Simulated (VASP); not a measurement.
Geometry relaxation of CuO (part 1 of 6)

CuO (C2/c, 8 atoms in the cell), computed with Kohn-Sham DFT of a periodic cell, PBE, DFT+U, VASP PAW PBE potentials, recommended, spin-polarised (VASP 6.6.1).

The structure derives from an entry of the Crystallography Open Database.

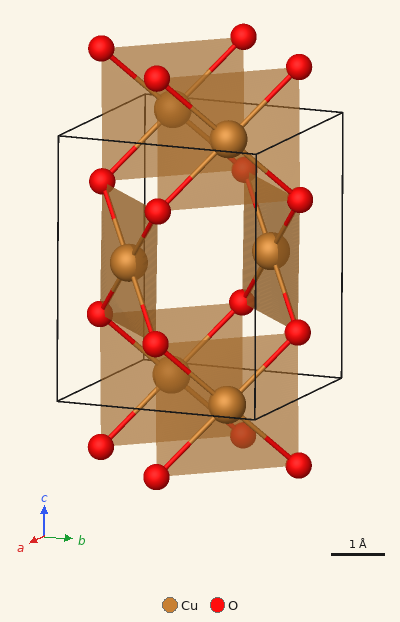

*The structure as given in the input (polyhedral view of the cell of the calculation, seen slightly off an axis; polyhedra are completed across the faces of the cell).*

**INCAR**
```
PREC = Accurate
ENCUT = 600
EDIFF = 1E-7
ISMEAR = 0
SIGMA = 0.03
LREAL = F
LASPH = T
NELM = 150
ALGO = Normal
ISIF = 3
LWAVE = F
LCHARG = F
ISPIN = 2
MAGMOM = 1 -1 -1 1 0 0 0 0
LORBIT = 11
LMAXMIX = 4
LDAU = T
LDAUTYPE = 2
LDAUL = 2 -1
LDAUU = 4 0
LDAUJ = 0 0
LDAUPRINT = 1
GGA = PE
IBRION = 2
NSW = 90
EDIFFG = -0.005
AMIX = 0.2
BMIX = 1E-4
AMIX_MAG = 0.8
BMIX_MAG = 1E-4
KPAR = 4
```

**KPOINTS**
```
regular mesh
0
Gamma
  6 8 6
```

**POSCAR**
```
CuO                                     
1.0
    4.1023075448      0.0000000000      0.2958092059
    0.0000000000      4.1413032100      0.0000000000
   -0.4376732391      0.0000000000      5.1763136824
  Cu              O             
     4     4
Direct
     0.2500000000000000    0.2500000000000000    0.0000000000000000
     0.2500000000000000    0.7500000000000000    0.5000000000000000
     0.7500000000000000    0.7500000000000000    0.0000000000000000
     0.7500000000000000    0.2500000000000000    0.5000000000000000
     0.5000000000000000    0.9959847909021287    0.2500000000000000
     0.5000000000000000    0.0040152090978711    0.7500000000000000
     0.0000000000000000    0.4959847909021288    0.2500000000000000
     0.0000000000000000    0.5040152090978713    0.7500000000000000
```

Launched with:
```bash
cat potpaw_PBE.64/Cu/POTCAR potpaw_PBE.64/O/POTCAR > POTCAR
mpirun -np 4 vasp_std > vasp.out
```

**OSZICAR**
```
N       E                     dE             d eps       ncg     rms          rms(c)
DAV:   1     0.832463218226E+03    0.83246E+03   -0.35189E+04 16104   0.299E+03
DAV:   2     0.133155721084E+03   -0.69931E+03   -0.67023E+03 16376   0.601E+02
DAV:   3    -0.290065247050E+02   -0.16216E+03   -0.15432E+03 22520   0.293E+02
DAV:   4    -0.427011524283E+02   -0.13695E+02   -0.13540E+02 22944   0.904E+01
DAV:   5    -0.429124208863E+02   -0.21127E+00   -0.21111E+00 22232   0.145E+01    0.230E+01
DAV:   6    -0.343921573475E+02    0.85203E+01   -0.26421E+01 23752   0.107E+02    0.751E+00
DAV:   7    -0.346324256895E+02   -0.24027E+00   -0.11098E+01 26320   0.436E+01    0.487E+00
DAV:   8    -0.345954090071E+02    0.37017E-01   -0.12223E+00 22888   0.304E+01    0.318E+00
DAV:   9    -0.346176019805E+02   -0.22193E-01   -0.16837E-01 24496   0.120E+01    0.161E+00
DAV:  10    -0.346366763969E+02   -0.19074E-01   -0.84442E-02 25904   0.557E+00    0.381E-01
DAV:  11    -0.346390530828E+02   -0.23767E-02   -0.25066E-02 20640   0.412E+00    0.170E-01
DAV:  12    -0.346400268638E+02   -0.97378E-03   -0.61474E-03 23496   0.168E+00    0.160E-01
DAV:  13    -0.346400445806E+02   -0.17717E-04   -0.19855E-03 21128   0.162E+00    0.938E-02
DAV:  14    -0.346399206607E+02    0.12392E-03   -0.59743E-04 27552   0.543E-01    0.132E-02
DAV:  15    -0.346399371870E+02   -0.16526E-04   -0.20449E-04 21880   0.121E-01    0.136E-02
DAV:  16    -0.346399370450E+02    0.14197E-06   -0.45969E-06 23184   0.339E-02    0.732E-03
DAV:  17    -0.346399371439E+02   -0.98854E-07   -0.80646E-06 24352   0.265E-02    0.433E-03
DAV:  18    -0.346399366826E+02    0.46129E-06   -0.67167E-07 18264   0.167E-02    0.248E-03
DAV:  19    -0.346399364561E+02    0.22647E-06   -0.98206E-07 21184   0.731E-03    0.858E-04
DAV:  20    -0.346399364450E+02    0.11050E-07   -0.61625E-08  8248   0.494E-03
   1 F= -.34639936E+02 E0= -.34639936E+02  d E =-.346399E+02  mag=    -0.0000
       N       E                     dE             d eps       ncg     rms          rms(c)
DAV:   1    -0.346513227909E+02   -0.11386E-01   -0.30745E-01 21912   0.727E+00    0.792E-01
DAV:   2    -0.346448991436E+02    0.64236E-02   -0.19205E-02 19504   0.317E+00    0.461E-01
DAV:   3    -0.346425092357E+02    0.23899E-02   -0.62904E-03 23744   0.125E+00    0.227E-01
DAV:   4    -0.346417408850E+02    0.76835E-03   -0.14125E-03 27512   0.924E-01    0.104E-01
DAV:   5    -0.346416419274E+02    0.98958E-04   -0.34117E-04 26384   0.665E-01    0.456E-02
DAV:   6    -0.346416404104E+02    0.15170E-05   -0.22793E-04 24248   0.230E-01    0.222E-02
DAV:   7    -0.346416415891E+02   -0.11787E-05   -0.30830E-05 27000   0.141E-01    0.941E-03
DAV:   8    -0.346416461219E+02   -0.45328E-05   -0.99955E-06 24344   0.421E-02    0.444E-03
DAV:   9    -0.346416464730E+02   -0.35107E-06   -0.20607E-06 19600   0.311E-02    0.132E-03
DAV:  10    -0.346416466250E+02   -0.15201E-06   -0.26515E-07 11920   0.682E-03    0.820E-04
DAV:  11    -0.346416467295E+02   -0.10451E-06   -0.83817E-08  8160   0.530E-03    0.459E-04
DAV:  12    -0.346416467373E+02   -0.77835E-08   -0.40888E-08  8136   0.393E-03
   2 F= -.34641647E+02 E0= -.34641647E+02  d E =-.171029E-02  mag=    -0.0000
       N       E                     dE             d eps       ncg     rms          rms(c)
DAV:   1    -0.346714102702E+02   -0.29764E-01   -0.90571E-01 21888   0.125E+01    0.136E+00
DAV:   2    -0.346525231210E+02    0.18887E-01   -0.56581E-02 19440   0.545E+00    0.790E-01
DAV:   3    -0.346455027855E+02    0.70203E-02   -0.18474E-02 23680   0.213E+00    0.391E-01
DAV:   4    -0.346432470324E+02    0.22558E-02   -0.41334E-03 27456   0.158E+00    0.179E-01
DAV:   5    -0.346429440482E+02    0.30298E-03   -0.10083E-03 26328   0.114E+00    0.782E-02
DAV:   6    -0.346429415094E+02    0.25388E-05   -0.67701E-04 24312   0.400E-01    0.385E-02
DAV:   7    -0.346429453584E+02   -0.38490E-05   -0.92280E-05 27064   0.245E-01    0.162E-02
DAV:   8    -0.346429578146E+02   -0.12456E-04   -0.29568E-05 24336   0.725E-02    0.763E-03
DAV:   9    -0.346429585972E+02   -0.78261E-06   -0.60357E-06 19776   0.533E-02    0.230E-03
DAV:  10    -0.346429589646E+02   -0.36742E-06   -0.94462E-07 18408   0.118E-02    0.151E-03
DAV:  11    -0.346429591886E+02   -0.22400E-06   -0.16736E-07  9512   0.869E-03    0.699E-04
DAV:  12    -0.346429592154E+02   -0.26757E-07   -0.62967E-08  8184   0.537E-03
   3 F= -.34642959E+02 E0= -.34642959E+02  d E =-.302277E-02  mag=     0.0000
       N       E                     dE             d eps       ncg     rms          rms(c)
DAV:   1    -0.346452808463E+02   -0.23217E-02   -0.85688E-02 18512   0.242E+00    0.319E-01
DAV:   2    -0.346448332905E+02    0.44756E-03   -0.32090E-03 18256   0.106E+00    0.237E-01
DAV:   3    -0.346442396225E+02    0.59367E-03   -0.30518E-04 27768   0.327E-01    0.131E-01
DAV:   4    -0.346439875431E+02    0.25208E-03   -0.21787E-04 27280   0.292E-01    0.246E-02
DAV:   5    -0.346439909587E+02   -0.34156E-05   -0.76511E-05 27240   0.187E-01    0.966E-03
DAV:   6    -0.346439928570E+02   -0.18983E-05   -0.10038E-05 23496   0.514E-02    0.627E-03
DAV:   7    -0.346439936734E+02   -0.81638E-06   -0.14647E-06 26904   0.269E-02    0.425E-03
DAV:   8    -0.346439942218E+02   -0.54834E-06   -0.31438E-07 11624   0.210E-02    0.149E-03
DAV:   9    -0.346439943267E+02   -0.10489E-06   -0.35262E-07 12384   0.117E-02    0.645E-04
DAV:  10    -0.346439943388E+02   -0.12144E-07   -0.11176E-07  8608   0.487E-03
   4 F= -.34643994E+02 E0= -.34643994E+02  d E =-.103512E-02  mag=     0.0000
       N       E                     dE             d eps       ncg     rms          rms(c)
DAV:   1    -0.346580640477E+02   -0.14070E-01   -0.77078E-01 18416   0.726E+00    0.959E-01
DAV:   2    -0.346539788244E+02    0.40852E-02   -0.28720E-02 18448   0.316E+00    0.713E-01
DAV:   3    -0.346486044295E+02    0.53744E-02   -0.27904E-03 27776   0.985E-01    0.392E-01
DAV:   4    -0.346463526900E+02    0.22517E-02   -0.19437E-03 27296   0.872E-01    0.732E-02
DAV:   5    -0.346463857032E+02   -0.33013E-04   -0.67795E-04 26720   0.548E-01    0.281E-02
DAV:   6    -0.346464015116E+02   -0.15808E-04   -0.87665E-05 23352   0.146E-01    0.187E-02
DAV:   7    -0.346464083074E+02   -0.67958E-05   -0.12503E-05 29336   0.780E-02    0.125E-02
DAV:   8    -0.346464134603E+02   -0.51529E-05   -0.44878E-06 26696   0.639E-02    0.424E-03
DAV:   9    -0.346464142560E+02   -0.79568E-06   -0.16437E-06 23208   0.308E-02    0.189E-03
DAV:  10    -0.346464143677E+02   -0.11164E-06   -0.37699E-07 12136   0.108E-02    0.115E-03
DAV:  11    -0.346464144026E+02   -0.34896E-07   -0.57916E-08  8128   0.472E-03
   5 F= -.34646414E+02 E0= -.34646414E+02  d E =-.345519E-02  mag=    -0.0000
       N       E                     dE             d eps       ncg     rms          rms(c)
DAV:   1    -0.346955595974E+02   -0.49145E-01   -0.30844E+00 18544   0.145E+01    0.193E+00
DAV:   2    -0.346785162736E+02    0.17043E-01   -0.11329E-01 18656   0.626E+00    0.143E+00
DAV:   3    -0.346569123986E+02    0.21604E-01   -0.11669E-02 27808   0.199E+00    0.780E-01
DAV:   4    -0.346480198856E+02    0.88925E-02   -0.77326E-03 27312   0.173E+00    0.146E-01
DAV:   5    -0.346481352430E+02   -0.11536E-03   -0.27053E-03 26128   0.106E+00    0.541E-02
DAV:   6    -0.346481955724E+02   -0.60329E-04   -0.33434E-04 23376   0.266E-01    0.371E-02
DAV:   7    -0.346482206373E+02   -0.25065E-04   -0.43421E-05 29352   0.150E-01    0.245E-02
DAV:   8    -0.346482415817E+02   -0.20944E-04   -0.17269E-05 26472   0.129E-01    0.796E-03
DAV:   9    -0.346482443914E+02   -0.28097E-05   -0.59003E-06 23384   0.568E-02    0.372E-03
DAV:  10    -0.346482449359E+02   -0.54446E-06   -0.14425E-06 21488   0.183E-02    0.218E-03
DAV:  11    -0.346482451158E+02   -0.17998E-06   -0.13330E-07  8784   0.966E-03    0.893E-04
DAV:  12    -0.346482451920E+02   -0.76164E-07   -0.93908E-08  8272   0.939E-03
   6 F= -.34648245E+02 E0= -.34648245E+02  d E =-.528598E-02  mag=     0.0000
       N       E                     dE             d eps       ncg     rms          rms(c)
DAV:   1    -0.346505958789E+02   -0.23508E-02   -0.10853E-01 16016   0.231E+00    0.330E-01
DAV:   2    -0.346502246155E+02    0.37126E-03   -0.23704E-03 23408   0.592E-01    0.268E-01
DAV:   3    -0.346490794975E+02    0.11451E-02   -0.68369E-04 28528   0.769E-01    0.265E-02
DAV:   4    -0.346491391322E+02   -0.59635E-04   -0.14889E-04 23800   0.224E-01    0.173E-02
DAV:   5    -0.346491519323E+02   -0.12800E-04   -0.11255E-05 29704   0.132E-01    0.886E-03
DAV:   6    -0.346491536940E+02   -0.17617E-05   -0.41167E-06 23912   0.259E-02    0.657E-03
DAV:   7    -0.346491550193E+02   -0.13253E-05   -0.31762E-07 13416   0.334E-02    0.321E-03
DAV:   8    -0.346491555219E+02   -0.50265E-06   -0.63000E-07 15840   0.151E-02    0.127E-03
DAV:   9    -0.346491556199E+02   -0.98026E-07   -0.21026E-07 11584   0.809E-03
   7 F= -.34649156E+02 E0= -.34649156E+02  d E =-.910428E-03  mag=    -0.0000
       N       E                     dE             d eps       ncg     rms          rms(c)
DAV:   1    -0.346647606700E+02   -0.15605E-01   -0.97743E-01 16016   0.692E+00    0.990E-01
DAV:   2    -0.346614102592E+02    0.33504E-02   -0.21382E-02 23440   0.178E+00    0.803E-01
DAV:   3    -0.346511078829E+02    0.10302E-01   -0.61692E-03 28544   0.230E+00    0.787E-02
DAV:   4    -0.346516417820E+02   -0.53390E-03   -0.13481E-03 23616   0.665E-01    0.520E-02
DAV:   5    -0.346517557896E+02   -0.11401E-03   -0.10262E-04 29864   0.411E-01    0.261E-02
DAV:   6    -0.346517722518E+02   -0.16462E-04   -0.38566E-05 23968   0.685E-02    0.189E-02
DAV:   7    -0.346517866060E+02   -0.14354E-04   -0.77523E-06 26816   0.123E-01    0.639E-03
DAV:   8    -0.346517879960E+02   -0.13899E-05   -0.29911E-06 22928   0.446E-02    0.357E-03
DAV:   9    -0.346517887585E+02   -0.76248E-06   -0.54364E-07 17336   0.246E-02    0.171E-03
DAV:  10    -0.346517888554E+02   -0.96921E-07   -0.24486E-07 12184   0.580E-03
   8 F= -.34651789E+02 E0= -.34651789E+02  d E =-.354366E-02  mag=     0.0000
       N       E                     dE             d eps       ncg     rms          rms(c)
DAV:   1    -0.347085169768E+02   -0.56728E-01   -0.39178E+00 16016   0.139E+01    0.198E+00
DAV:   2    -0.346950136503E+02    0.13503E-01   -0.86065E-02 23504   0.355E+00    0.161E+00
DAV:   3    -0.346537271254E+02    0.41287E-01   -0.25193E-02 28592   0.459E+00    0.161E-01
DAV:   4    -0.346558327727E+02   -0.21056E-02   -0.55160E-03 23584   0.133E+00    0.106E-01
DAV:   5    -0.346562725952E+02   -0.43982E-03   -0.50531E-04 29488   0.892E-01    0.513E-02
DAV:   6    -0.346563304661E+02   -0.57871E-04   -0.17318E-04 23232   0.136E-01    0.389E-02
DAV:   7    -0.346563888345E+02   -0.58368E-04   -0.32331E-05 28736   0.198E-01    0.156E-02
DAV:   8    -0.346563943034E+02   -0.54689E-05   -0.13778E-05 25528   0.122E-01    0.966E-03
DAV:   9    -0.346564005882E+02   -0.62848E-05   -0.45146E-06 25352   0.791E-02    0.413E-03
DAV:  10    -0.346564008835E+02   -0.29531E-06   -0.14805E-06 20376   0.125E-02    0.364E-03
DAV:  11    -0.346564015901E+02   -0.70660E-06   -0.40843E-07 14760   0.226E-02    0.146E-03
DAV:  12    -0.346564017111E+02   -0.12101E-06   -0.40832E-07 14368   0.922E-03    0.914E-04
DAV:  13    -0.346564017338E+02   -0.22686E-07   -0.11730E-07  8904   0.431E-03
   9 F= -.34656402E+02 E0= -.34656402E+02  d E =-.815654E-02  mag=     0.0000
       N       E                     dE             d eps       ncg     rms          rms(c)
DAV:   1    -0.348736241501E+02   -0.21722E+00   -0.15763E+01 16016   0.278E+01    0.398E+00
DAV:   2    -0.348182505273E+02    0.55374E-01   -0.35078E-01 23712   0.707E+00    0.322E+00
DAV:   3    -0.346524446987E+02    0.16581E+00   -0.10523E-01 28736   0.910E+00    0.353E-01
DAV:   4    -0.346602677361E+02   -0.78230E-02   -0.23218E-02 23664   0.273E+00    0.220E-01
DAV:   5    -0.346617862057E+02   -0.15185E-02   -0.29548E-03 28080   0.200E+00    0.109E-01
DAV:   6    -0.346619775980E+02   -0.19139E-03   -0.93406E-04 21008   0.422E-01    0.848E-02
DAV:   7    -0.346622182536E+02   -0.24066E-03   -0.28410E-04 31360   0.443E-01    0.507E-02
DAV:   8    -0.346622275898E+02   -0.93361E-05   -0.11471E-04 29456   0.323E-01    0.340E-02
DAV:   9    -0.346622955689E+02   -0.67979E-04   -0.46179E-05 25704   0.248E-01    0.105E-02
DAV:  10    -0.346622972555E+02   -0.16866E-05   -0.13125E-05 17600   0.340E-02    0.923E-03
DAV:  11    -0.346622996799E+02   -0.24244E-05   -0.50073E-06 28224   0.388E-02    0.397E-03
DAV:  12    -0.346623004571E+02   -0.77720E-06   -0.73560E-07 18304   0.211E-02    0.236E-03
DAV:  13    -0.346623006413E+02   -0.18421E-06   -0.38756E-07 12488   0.169E-02    0.772E-04
DAV:  14    -0.346623007339E+02   -0.92600E-07   -0.46287E-07 15664   0.859E-03
  10 F= -.34662301E+02 E0= -.34662301E+02  d E =-.140555E-01  mag=     0.0000
       N       E                     dE             d eps       ncg     rms          rms(c)
DAV:   1    -0.347049217368E+02   -0.42621E-01   -0.30640E+00 16000   0.123E+01    0.176E+00
DAV:   2    -0.346935285665E+02    0.11393E-01   -0.70177E-02 23744   0.328E+00    0.142E+00
DAV:   3    -0.346617587632E+02    0.31770E-01   -0.19735E-02 28832   0.359E+00    0.196E-01
DAV:   4    -0.346627751902E+02   -0.10164E-02   -0.42463E-03 23600   0.108E+00    0.101E-01
DAV:   5    -0.346629688845E+02   -0.19369E-03   -0.10016E-03 28888   0.820E-01    0.459E-02
DAV:   6    -0.346630069017E+02   -0.38017E-04   -0.18815E-04 23520   0.222E-01    0.349E-02
DAV:   7    -0.346630563058E+02   -0.49404E-04   -0.32850E-05 24224   0.240E-01    0.107E-02
DAV:   8    -0.346630601332E+02   -0.38274E-05   -0.92327E-06 22928   0.537E-02    0.559E-03
DAV:   9    -0.346630616562E+02   -0.15230E-05   -0.14040E-06 20944   0.236E-02    0.346E-03
DAV:  10    -0.346630623185E+02   -0.66228E-06   -0.59843E-07 18032   0.232E-02    0.153E-03
DAV:  11    -0.346630624264E+02   -0.10793E-06   -0.52989E-07 13384   0.813E-03    0.903E-04
DAV:  12    -0.346630624519E+02   -0.25437E-07   -0.63806E-08  8144   0.423E-03
  11 F= -.34663062E+02 E0= -.34663062E+02  d E =-.148173E-01  mag=     0.0000
       N       E                     dE             d eps       ncg     rms          rms(c)
DAV:   1    -0.346797039998E+02   -0.16642E-01   -0.67407E-01 17056   0.644E+00    0.906E-01
DAV:   2    -0.346745211565E+02    0.51828E-02   -0.26792E-02 19696   0.292E+00    0.660E-01
DAV:   3    -0.346692005464E+02    0.53206E-02   -0.39749E-03 26288   0.836E-01    0.359E-01
DAV:   4    -0.346675022176E+02    0.16983E-02   -0.20368E-03 26144   0.608E-01    0.123E-01
DAV:   5    -0.346672838300E+02    0.21839E-03   -0.16658E-03 24984   0.370E-01    0.519E-02
DAV:   6    -0.346672680435E+02    0.15787E-04   -0.27183E-04 25856   0.310E-01    0.187E-02
DAV:   7    -0.346672729829E+02   -0.49395E-05   -0.35446E-05 24064   0.687E-02    0.107E-02
DAV:   8    -0.346672735409E+02   -0.55794E-06   -0.38465E-06 27760   0.289E-02    0.398E-03
DAV:   9    -0.346672738093E+02   -0.26837E-06   -0.18205E-06 22984   0.196E-02    0.231E-03
DAV:  10    -0.346672737684E+02    0.40857E-07   -0.33074E-07 11720   0.139E-02
  12 F= -.34667274E+02 E0= -.34667274E+02  d E =-.421132E-02  mag=    -0.0000
       N       E                     dE             d eps       ncg     rms          rms(c)
DAV:   1    -0.346809721891E+02   -0.13698E-01   -0.66074E-01 17200   0.640E+00    0.899E-01
DAV:   2    -0.346757803818E+02    0.51918E-02   -0.26329E-02 19696   0.290E+00    0.653E-01
DAV:   3    -0.346705574574E+02    0.52229E-02   -0.40077E-03 26160   0.831E-01    0.355E-01
DAV:   4    -0.346688985448E+02    0.16589E-02   -0.20004E-03 25912   0.594E-01    0.123E-01
DAV:   5    -0.346686776102E+02    0.22093E-03   -0.16443E-03 25056   0.366E-01    0.509E-02
DAV:   6    -0.346686630412E+02    0.14569E-04   -0.26517E-04 25632   0.301E-01    0.185E-02
DAV:   7    -0.346686678692E+02   -0.48281E-05   -0.34087E-05 24048   0.678E-02    0.106E-02
DAV:   8    -0.346686684384E+02   -0.56917E-06   -0.37978E-06 27600   0.291E-02    0.394E-03
DAV:   9    -0.346686687017E+02   -0.26332E-06   -0.17473E-06 22992   0.189E-02    0.225E-03
DAV:  10    -0.346686686685E+02    0.33217E-07   -0.31152E-07 11640   0.135E-02
  13 F= -.34668669E+02 E0= -.34668669E+02  d E =-.560622E-02  mag=    -0.0000
       N       E                     dE             d eps       ncg     rms          rms(c)
```

Run time: the PBE+U cell relaxation behind this (8 atoms in its input) needed 32 min on 4 MPI ranks of Intel Xeon Platinum 8488C (Sapphire Rapids). The host was shared with other jobs, which can slow a run.
